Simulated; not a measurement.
# Molecular dynamics, with input and output: C4H9Cl3Ge (part 1 of 4)

The run: molecular dynamics of C4H9Cl3Ge, SMILES C[C](C)(C)[Ge]([Cl])([Cl])[Cl]. Method and program: RKS BLYP-d3bjatm/def2-SVP.

The geometry comes from this level: PBE0-D4/def2-TZVP.

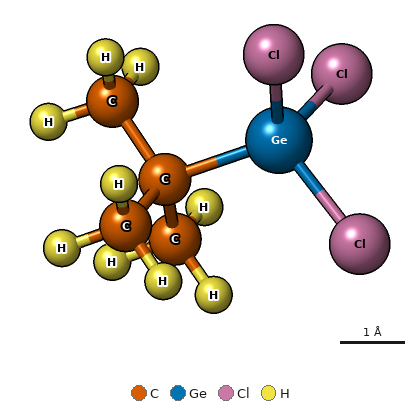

Fig. 1: The starting structure (ball-and-stick view, seen at a tilt). Sticks mark near contacts.

### Results in brief

```csv
quantity,value
outcome,finished
mean temperature over the second half,378 K
trajectory,"50 steps, 25 fs"
ensemble,nvt_nose_hoover
temperature in the input,700 K
time step,0.5 fs
potential energy (last step),−98361.7284 eV
mean-field energy (last step),−98360.4523 eV
dispersion energy (last step),−1.2761 eV
SCF solution under orbital rotations (last step),stable
largest force (length of the vector) (last step),3.008 eV/Å
dipole moment (last step),3.92 D
hardware,"4 CPU threads and a GPU, shared host"
wall time,2 min (CPU time 1.8 min)
peak memory,0.85 GiB
```

So short a trajectory is not equilibrated. The mean temperature stays far from the 700 K of the thermostat over the second half: the run isn't equilibrated.

### Input
```yaml
crystal:
  periodic: [false, false, false]
  atoms:
    - {symbol: C, position_ang: [1.392219, 0.763735, 0.164075]}
    - {symbol: C, position_ang: [0.116830, -0.069491, 0.151978]}
    - {symbol: C, position_ang: [0.421764, -1.534097, -0.135991]}
    - {symbol: C, position_ang: [-0.650299, 0.083803, 1.459274]}
    - {symbol: Ge, position_ang: [-1.028532, 0.604199, -1.300721]}
    - {symbol: Cl, position_ang: [-1.543277, 2.665129, -1.015553]}
    - {symbol: Cl, position_ang: [-0.063038, 0.454298, -3.208355]}
    - {symbol: Cl, position_ang: [-2.865919, -0.490843, -1.436992]}
    - {symbol: H, position_ang: [2.045236, 0.405484, 0.967237]}
    - {symbol: H, position_ang: [1.186822, 1.820641, 0.348890]}
    - {symbol: H, position_ang: [1.943188, 0.679055, -0.775401]}
    - {symbol: H, position_ang: [-0.486150, -2.140766, -0.167463]}
    - {symbol: H, position_ang: [1.059762, -1.929615, 0.661736]}
    - {symbol: H, position_ang: [0.954021, -1.661305, -1.081458]}
    - {symbol: H, position_ang: [-0.029891, -0.285878, 2.282849]}
    - {symbol: H, position_ang: [-1.578306, -0.492559, 1.457227]}
    - {symbol: H, position_ang: [-0.893730, 1.127910, 1.668868]}
basis:
  gaussian: {orbitals: def2-SVP}
hamiltonian: {xc: {name: BLYP}, dispersion: d3bjatm}
md: {timestep: 0.5 fs, n_steps: 50, ensemble: nvt_nose_hoover, temperature: 700, initial_velocities: maxwell_boltzmann, seed: 34}
```

Command:
```bash
dft run in.yaml --threads 4 --pin off --events-out ev --progress --plain --max-ram 66560MiB --backend cuda --devices 0, --max-vram 37GiB
```

### The program's output
```
Functional definition: BLYP
  name "BLYP"
  cite "Becke, Phys. Rev. A 38, 3098 (1988) doi:10.1103/PhysRevA.38.3098"
  cite "Lee, Yang & Parr, Phys. Rev. B 37, 785 (1988) doi:10.1103/PhysRevB.37.785"
  parameter beta = 0.0042
  parameter a = 0.04918
  parameter b = 0.132
  parameter c = 0.2533
  parameter d = 0.349
  exchange = b88_x(beta = beta)
  correlation = lyp_c(a = a, b = b, c = c, d = d)
2090 factors; their error is unknown
mean field evaluation 1: about -98343.9928 eV, gradient 8.3e1 eV
mean field evaluation 2: about -98286.7110 eV, gradient 1.7e2 eV
mean field evaluation 4: about -98360.6011 eV, gradient 1.7e1 eV
mean field evaluation 8: about -98361.2964 eV, gradient 4.1e-1 eV
mean field evaluation 16: about -98361.1808 eV, gradient 3.8e-4 eV
mean field -98361.18078032 eV, -3614.7067220739 hartree, gradient 6.0e-5 eV, S^2 0.000000; 0 other end points of the search recorded, 0 dependent functions left out
the calculation of the forces begins
reference -98361.18116372 eV, -3614.7067361636 hartree; 58, 58 occupied and 129, 129 virtual orbitals, 2090 factors
md step     0: t =     0.00 fs  T =   700.0 K  F+E_penalty+E_count = -98362.49109842 eV  E_kin = 1.357230 eV  conserved = -98361.13386843 eV  (29 SCF iters)
these checks for a lower state are left out or cut short: starts, cluster_reference, orbital_swaps, neighbouring_geometries, increment
2090 factors; their error is unknown
mean field -98361.16359222 eV, -3614.7060904229 hartree, gradient 1.7e-5 eV, S^2 0.000000; 0 other end points of the search recorded, 0 dependent functions left out
the calculation of the forces begins
reference -98361.16397545 eV, -3614.7061045061 hartree; 58, 58 occupied and 129, 129 virtual orbitals, 2090 factors
md step     1: t =     0.50 fs  T =   691.0 K  F+E_penalty+E_count = -98362.47327198 eV  E_kin = 1.339838 eV  conserved = -98361.13343377 eV  (31 SCF iters, 3 dispersion substeps)
[... from here on the SCF iterations and repeated set-up lines of each step are left out, up to the last step ...]
md step     2: t =     1.00 fs  T =   663.1 K  F+E_penalty+E_count = -98362.41813028 eV  E_kin = 1.285711 eV  conserved = -98361.13242006 eV  (31 SCF iters, 3 dispersion substeps)
md step     3: t =     1.50 fs  T =   624.0 K  F+E_penalty+E_count = -98362.34105515 eV  E_kin = 1.209814 eV  conserved = -98361.13124700 eV  (31 SCF iters, 3 dispersion substeps)
md step     4: t =     2.00 fs  T =   582.6 K  F+E_penalty+E_count = -98362.26001851 eV  E_kin = 1.129683 eV  conserved = -98361.13035214 eV  (31 SCF iters, 3 dispersion substeps)
md step     5: t =     2.50 fs  T =   546.2 K  F+E_penalty+E_count = -98362.18894649 eV  E_kin = 1.059009 eV  conserved = -98361.12997233 eV  (31 SCF iters, 3 dispersion substeps)
md step     6: t =     3.00 fs  T =   517.8 K  F+E_penalty+E_count = -98362.13403845 eV  E_kin = 1.004051 eV  conserved = -98361.13005210 eV  (31 SCF iters, 3 dispersion substeps)
md step     7: t =     3.50 fs  T =   497.3 K  F+E_penalty+E_count = -98362.09438095 eV  E_kin = 0.964135 eV  conserved = -98361.13035055 eV  (31 SCF iters, 3 dispersion substeps)
md step     8: t =     4.00 fs  T =   482.2 K  F+E_penalty+E_count = -98362.06542031 eV  E_kin = 0.934945 eV  conserved = -98361.13063273 eV  (32 SCF iters, 3 dispersion substeps)
md step     9: t =     4.50 fs  T =   470.3 K  F+E_penalty+E_count = -98362.04251188 eV  E_kin = 0.911938 eV  conserved = -98361.13079784 eV  (32 SCF iters, 3 dispersion substeps)
md step    10: t =     5.00 fs  T =   460.1 K  F+E_penalty+E_count = -98362.02261208 eV  E_kin = 0.892037 eV  conserved = -98361.13087734 eV  (32 SCF iters, 3 dispersion substeps)
md step    11: t =     5.50 fs  T =   450.5 K  F+E_penalty+E_count = -98362.00404220 eV  E_kin = 0.873489 eV  conserved = -98361.13094815 eV  (32 SCF iters, 3 dispersion substeps)
md step    12: t =     6.00 fs  T =   441.0 K  F+E_penalty+E_count = -98361.98552837 eV  E_kin = 0.854989 eV  conserved = -98361.13104016 eV  (32 SCF iters, 3 dispersion substeps)
md step    13: t =     6.50 fs  T =   430.9 K  F+E_penalty+E_count = -98361.96586448 eV  E_kin = 0.835394 eV  conserved = -98361.13109052 eV  (32 SCF iters, 3 dispersion substeps)
md step    14: t =     7.00 fs  T =   420.2 K  F+E_penalty+E_count = -98361.94486295 eV  E_kin = 0.814645 eV  conserved = -98361.13097039 eV  (32 SCF iters, 3 dispersion substeps)
md step    15: t =     7.50 fs  T =   410.3 K  F+E_penalty+E_count = -98361.92517509 eV  E_kin = 0.795490 eV  conserved = -98361.13058281 eV  (32 SCF iters, 3 dispersion substeps)
md step    16: t =     8.00 fs  T =   404.6 K  F+E_penalty+E_count = -98361.91349160 eV  E_kin = 0.784554 eV  conserved = -98361.12999462 eV  (31 SCF iters, 3 dispersion substeps)
md step    17: t =     8.50 fs  T =   408.0 K  F+E_penalty+E_count = -98361.91924251 eV  E_kin = 0.790979 eV  conserved = -98361.12949529 eV  (32 SCF iters, 3 dispersion substeps)
md step    18: t =     9.00 fs  T =   424.0 K  F+E_penalty+E_count = -98361.95010817 eV  E_kin = 0.822069 eV  conserved = -98361.12946743 eV  (31 SCF iters, 3 dispersion substeps)
md step    19: t =     9.50 fs  T =   452.8 K  F+E_penalty+E_count = -98362.00633515 eV  E_kin = 0.877869 eV  conserved = -98361.13011792 eV  (32 SCF iters, 3 dispersion substeps)
md step    20: t =    10.00 fs  T =   489.2 K  F+E_penalty+E_count = -98362.07779152 eV  E_kin = 0.948417 eV  conserved = -98361.13128311 eV  (31 SCF iters, 3 dispersion substeps)
md step    21: t =    10.50 fs  T =   524.1 K  F+E_penalty+E_count = -98362.14649285 eV  E_kin = 1.016190 eV  conserved = -98361.13250248 eV  (31 SCF iters, 3 dispersion substeps)
md step    22: t =    11.00 fs  T =   548.1 K  F+E_penalty+E_count = -98362.19355177 eV  E_kin = 1.062790 eV  conserved = -98361.13328158 eV  (31 SCF iters, 3 dispersion substeps)
md step    23: t =    11.50 fs  T =   555.1 K  F+E_penalty+E_count = -98362.20669181 eV  E_kin = 1.076213 eV  conserved = -98361.13334096 eV  (31 SCF iters, 3 dispersion substeps)
md step    24: t =    12.00 fs  T =   544.2 K  F+E_penalty+E_count = -98362.18457174 eV  E_kin = 1.055063 eV  conserved = -98361.13272284 eV  (31 SCF iters, 3 dispersion substeps)
md step    25: t =    12.50 fs  T =   519.9 K  F+E_penalty+E_count = -98362.13623175 eV  E_kin = 1.008054 eV  conserved = -98361.13174469 eV  (31 SCF iters, 3 dispersion substeps)
md step    26: t =    13.00 fs  T =   489.7 K  F+E_penalty+E_count = -98362.07634703 eV  E_kin = 0.949432 eV  conserved = -98361.13083017 eV  (31 SCF iters, 3 dispersion substeps)
md step    27: t =    13.50 fs  T =   460.5 K  F+E_penalty+E_count = -98362.01884931 eV  E_kin = 0.892813 eV  conserved = -98361.13029262 eV  (31 SCF iters, 3 dispersion substeps)
md step    28: t =    14.00 fs  T =   436.6 K  F+E_penalty+E_count = -98361.97214209 eV  E_kin = 0.846538 eV  conserved = -98361.13019742 eV  (32 SCF iters, 3 dispersion substeps)
md step    29: t =    14.50 fs  T =   419.0 K  F+E_penalty+E_count = -98361.93795133 eV  E_kin = 0.812488 eV  conserved = -98361.13039390 eV  (32 SCF iters, 3 dispersion substeps)
md step    30: t =    15.00 fs  T =   406.4 K  F+E_penalty+E_count = -98361.91342059 eV  E_kin = 0.788027 eV  conserved = -98361.13066548 eV  (32 SCF iters, 3 dispersion substeps)
md step    31: t =    15.50 fs  T =   396.6 K  F+E_penalty+E_count = -98361.89427923 eV  E_kin = 0.769023 eV  conserved = -98361.13087666 eV  (32 SCF iters, 3 dispersion substeps)
md step    32: t =    16.00 fs  T =   387.8 K  F+E_penalty+E_count = -98361.87696820 eV  E_kin = 0.751935 eV  conserved = -98361.13101174 eV  (32 SCF iters, 3 dispersion substeps)
md step    33: t =    16.50 fs  T =   378.7 K  F+E_penalty+E_count = -98361.85905666 eV  E_kin = 0.734279 eV  conserved = -98361.13112291 eV  (32 SCF iters, 3 dispersion substeps)
md step    34: t =    17.00 fs  T =   368.3 K  F+E_penalty+E_count = -98361.83864705 eV  E_kin = 0.714120 eV  conserved = -98361.13124601 eV  (32 SCF iters, 3 dispersion substeps)
md step    35: t =    17.50 fs  T =   355.7 K  F+E_penalty+E_count = -98361.81397907 eV  E_kin = 0.689736 eV  conserved = -98361.13134081 eV  (32 SCF iters, 3 dispersion substeps)
md step    36: t =    18.00 fs  T =   340.5 K  F+E_penalty+E_count = -98361.78409391 eV  E_kin = 0.660283 eV  conserved = -98361.13129047 eV  (32 SCF iters, 3 dispersion substeps)
md step    37: t =    18.50 fs  T =   323.6 K  F+E_penalty+E_count = -98361.75053594 eV  E_kin = 0.627423 eV  conserved = -98361.13097376 eV  (32 SCF iters, 3 dispersion substeps)
md step    38: t =    19.00 fs  T =   307.8 K  F+E_penalty+E_count = -98361.71898828 eV  E_kin = 0.596840 eV  conserved = -98361.13038783 eV  (31 SCF iters, 3 dispersion substeps)
md step    39: t =    19.50 fs  T =   298.1 K  F+E_penalty+E_count = -98361.69903316 eV  E_kin = 0.577909 eV  conserved = -98361.12974426 eV  (31 SCF iters, 3 dispersion substeps)
md step    40: t =    20.00 fs  T =   299.3 K  F+E_penalty+E_count = -98361.70076168 eV  E_kin = 0.580357 eV  conserved = -98361.12941640 eV  (31 SCF iters, 3 dispersion substeps)
md step    41: t =    20.50 fs  T =   314.0 K  F+E_penalty+E_count = -98361.72915527 eV  E_kin = 0.608878 eV  conserved = -98361.12970965 eV  (32 SCF iters, 3 dispersion substeps)
md step    42: t =    21.00 fs  T =   339.8 K  F+E_penalty+E_count = -98361.77961701 eV  E_kin = 0.658894 eV  conserved = -98361.13062040 eV  (32 SCF iters, 3 dispersion substeps)
md step    43: t =    21.50 fs  T =   369.7 K  F+E_penalty+E_count = -98361.83811540 eV  E_kin = 0.716736 eV  conserved = -98361.13180102 eV  (32 SCF iters, 3 dispersion substeps)
md step    44: t =    22.00 fs  T =   394.4 K  F+E_penalty+E_count = -98361.88643247 eV  E_kin = 0.764675 eV  conserved = -98361.13276067 eV  (32 SCF iters, 3 dispersion substeps)
md step    45: t =    22.50 fs  T =   406.5 K  F+E_penalty+E_count = -98361.90960697 eV  E_kin = 0.788111 eV  conserved = -98361.13312655 eV  (32 SCF iters, 3 dispersion substeps)
md step    46: t =    23.00 fs  T =   402.9 K  F+E_penalty+E_count = -98361.90166992 eV  E_kin = 0.781147 eV  conserved = -98361.13280455 eV  (31 SCF iters, 3 dispersion substeps)
md step    47: t =    23.50 fs  T =   385.8 K  F+E_penalty+E_count = -98361.86717175 eV  E_kin = 0.748109 eV  conserved = -98361.13199528 eV  (31 SCF iters, 3 dispersion substeps)
md step    48: t =    24.00 fs  T =   361.4 K  F+E_penalty+E_count = -98361.81819439 eV  E_kin = 0.700677 eV  conserved = -98361.13108436 eV  (31 SCF iters, 3 dispersion substeps)
md step    49: t =    24.50 fs  T =   336.4 K  F+E_penalty+E_count = -98361.76853097 eV  E_kin = 0.652263 eV  conserved = -98361.13044473 eV  (33 SCF iters, 3 dispersion substeps)
these checks for a lower state are left out or cut short: starts, cluster_reference, orbital_swaps, neighbouring_geometries, increment
2090 factors; their error is unknown
mean field -98360.45191347 eV, -3614.6799367113 hartree, gradient 2.5e-5 eV, S^2 0.000000; 0 other end points of the search recorded, 0 dependent functions left out
the calculation of the forces begins
reference -98360.45231194 eV, -3614.6799513547 hartree; 58, 58 occupied and 129, 129 virtual orbitals, 2090 factors
2090 factors; their error is unknown
mean field evaluation 416: about -98359.4078 eV, gradient 2.1e1 eV
mean field -98360.45191347 eV, -3614.6799367113 hartree, gradient 2.7e-5 eV, S^2 0.000000; 1 other end points of the search recorded, 0 dependent functions left out
the calculation of the forces begins
reference -98360.45231194 eV, -3614.6799513547 hartree; 58, 58 occupied and 129, 129 virtual orbitals, 2090 factors
md step    50: t =    25.00 fs  T =   315.9 K  F+E_penalty+E_count = -98361.72802097 eV  E_kin = 0.612537 eV  conserved = -98361.13024708 eV  (31 SCF iters, 3 dispersion substeps)
```

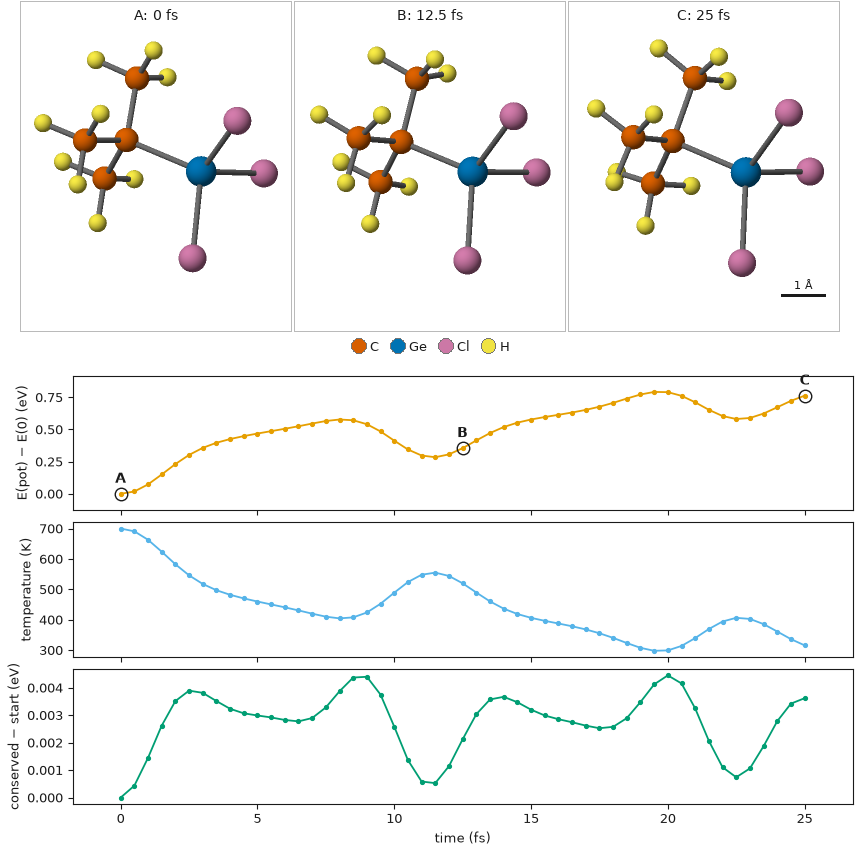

Fig. 2: Frames of the molecular dynamics (ball-and-stick, seen at a tilt) above the curves, on which the letters mark them. The trajectory kept here has 51 frames over 25 fs. The temperature starts at 700 K, ranges from 298 to 700 K and averages 378 K over the second half. The potential energy ends 0.763 eV above its first value. The conserved quantity stays within 0.0045 eV. After an unweighted best fit of the last frame on the first, the root-mean-square displacement is 0.22 Å, and H13 has moved furthest (0.42 Å).

```
Total energy: -98361.72841944 eV, -3614.7268474401 hartree
Atom 0 at     1.364928     0.773890     0.229950 Å, force     1.706037     0.425278    -0.492016 eV/Å
Atom 1 at     0.146512    -0.148640     0.159625 Å, force     0.181172     0.895312     0.410439 eV/Å
Atom 2 at     0.418228    -1.660403    -0.226309 Å, force    -2.089414     2.148030     0.256230 eV/Å
Atom 3 at    -0.811088     0.239539     1.345123 Å, force    -0.688230    -2.284090     0.275832 eV/Å
Atom 4 at    -0.954709     0.561711    -1.295022 Å, force    -1.019028     1.691267    -1.180781 eV/Å
Atom 5 at    -1.621420     2.852001    -0.917769 Å, force     0.643216    -1.680477    -0.299756 eV/Å
Atom 6 at    -0.065264     0.400617    -3.319124 Å, force    -0.055233     0.101410     0.341672 eV/Å
Atom 7 at    -2.851776    -0.535600    -1.373371 Å, force    -0.119403    -0.042436    -0.080121 eV/Å
Atom 8 at     1.866348     0.579574     1.209734 Å, force     0.165074    -0.042369    -0.232805 eV/Å
Atom 9 at     1.112588     1.892766     0.269879 Å, force     0.069336    -1.133453    -0.298801 eV/Å
Atom 10 at     2.149786     0.573427    -0.620701 Å, force    -1.203169     0.389578     1.204635 eV/Å
Atom 11 at    -0.585692    -2.052045    -0.418020 Å, force    -0.235590    -0.650114    -0.095422 eV/Å
Atom 12 at     0.897267    -2.278202     0.484384 Å, force     0.851701    -0.704850     1.609807 eV/Å
Atom 13 at     0.970914    -1.706635    -1.135247 Å, force     0.780574     0.044397    -1.280248 eV/Å
Atom 14 at    -0.342618     0.047769     2.341791 Å, force    -0.053062    -0.133961    -0.259168 eV/Å
Atom 15 at    -1.764011    -0.383336     1.245888 Å, force     0.823224     0.407758     0.425104 eV/Å
Atom 16 at    -1.164236     1.272379     1.353688 Å, force     0.242797     0.568721    -0.304601 eV/Å
Dipole moment:     0.480858    -0.420150     0.507441 e Å
```

### Trajectory as extended XYZ (Å, eV, eV/Å), 46 of the 51 frames kept, from step=0 to step=50
```
17
Properties=species:S:1:pos:R:3:forces:R:3 step=0 time_fs=0.0 energy=-98362.49110 temperature=700.0
C     1.3922    0.7637    0.1641    0.0195   0.0368  -0.0243
C     0.1168   -0.0695    0.1520    0.0356  -0.0201   0.0451
C     0.4218   -1.5341   -0.1360   -0.0103  -0.0333  -0.0337
C    -0.6503    0.0838    1.4593   -0.0429   0.0160   0.0153
Ge   -1.0285    0.6042   -1.3007    0.1364  -0.0804   0.1728
Cl   -1.5433    2.6651   -1.0156   -0.1670   0.8192   0.1719
Cl   -0.0630    0.4543   -3.2084    0.4391  -0.0877  -0.7264
Cl   -2.8659   -0.4908   -1.4370   -0.7094  -0.4743  -0.0001
H     2.0452    0.4055    0.9672    0.3273  -0.1493   0.3719
H     1.1868    1.8206    0.3489   -0.0895   0.4980   0.0678
H     1.9432    0.6791   -0.7754    0.2537  -0.0196  -0.4423
H    -0.4862   -2.1408   -0.1675   -0.4206  -0.2869  -0.0347
H     1.0598   -1.9296    0.6617    0.3013  -0.2121   0.3632
H     0.9540   -1.6613   -1.0815    0.2326  -0.0693  -0.4490
H    -0.0299   -0.2859    2.2828    0.2719  -0.1682   0.4068
H    -1.5783   -0.4926    1.4572   -0.4440  -0.2519  -0.0002
H    -0.8937    1.1279    1.6689   -0.1336   0.4831   0.0958
```

Hardware used: one NVIDIA H100 GPU, with 4 threads of AMD EPYC 7R13. The machine and GPU were shared with other jobs. The program was a development build.
